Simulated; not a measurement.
# Atoms in BaO

BaO, hexagonal, space group P6₃/mmc (No. 194), a = 3.703 Å and c = 6.472 Å. Cell and atoms were relaxed with LDA.

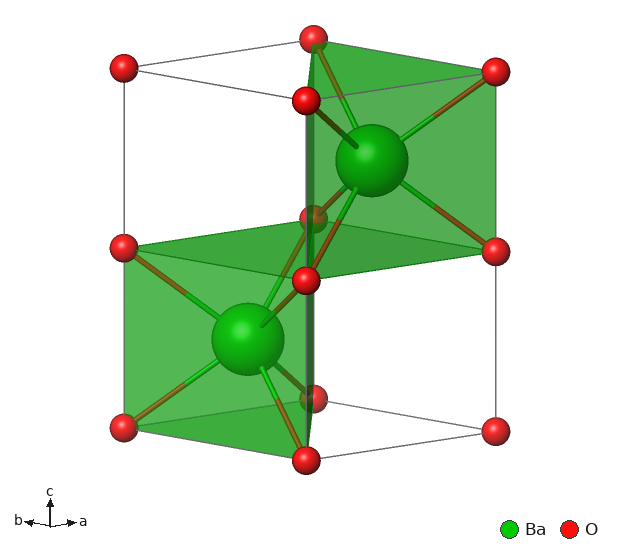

The Ba atoms sit inside the shaded polyhedra. The frame is the conventional cell.

Each Ba has six O neighbours, 2.68 Å away, at the corners of a regular trigonal prism. The BaO₆ trigonal prisms share edges and corners with one another. Each O is bound to six Ba. Taken together, the bonds run through the whole crystal in three dimensions.

The conventional cell holds 2 formula units in 76.9 Å³, which makes a density of 6.62 g/cm³. This is not the usual form of BaO, which has the space group Fm3̄m.

Cost of the run (cell relaxation, LDA, BaO, 4 atoms, k-mesh 9×9×4, cutoff 420 eV): 2 s of wall time on 4 threads of Arm Neoverse V2, shared host.
